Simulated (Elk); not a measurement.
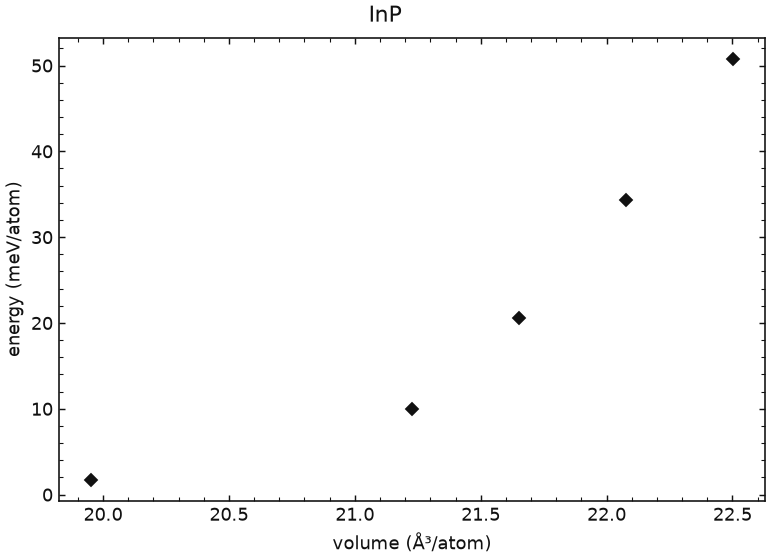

Plotted: energy against volume for InP, space group Fm-3m (No. 225).

The given structure:
```cif
data_structure
_symmetry_space_group_name_H-M 'P 1'
_symmetry_Int_Tables_number 1
_cell_length_a 3.9157
_cell_length_b 3.9157
_cell_length_c 3.9157
_cell_angle_alpha 60.000
_cell_angle_beta 60.000
_cell_angle_gamma 60.000
_cell_volume 42.45
loop_
_atom_site_label
_atom_site_type_symbol
_atom_site_fract_x
_atom_site_fract_y
_atom_site_fract_z
_atom_site_occupancy
In1 In 0.00000 0.00000 0.00000 1
P1 P 0.50000 0.50000 0.50000 1
```

How it was computed, with Elk 11.2.3 (patched build): all-electron LAPW DFT, no spin polarisation; energies at scaled volumes of the given cell, shape and fractions fixed, counted from the fit's minimum, third-order Birch-Murnaghan fit. Level: PBEsol.

```csv
setting,value
k mesh,8×8×8
occupations,Fermi–Dirac
smearing width,0.05 eV
potentials,APW+lo converged
program settings,rgkmax 10
```

The points at volume 20.38 Å³/atom and 20.80 Å³/atom are left out of the plot. What values does the calculation give there?

```csv
volume (Å³/atom),energy (meV/atom)
20.38,0.06
20.80,2.99
```

Cost: the PBEsol equation of state behind this (2 atoms in its input) needed 3.9 min (wall time) on 2 threads of AMD EPYC 7R13 (Zen 3). The command was `OMP_NUM_THREADS=2 elk`. The host was shared with other jobs.
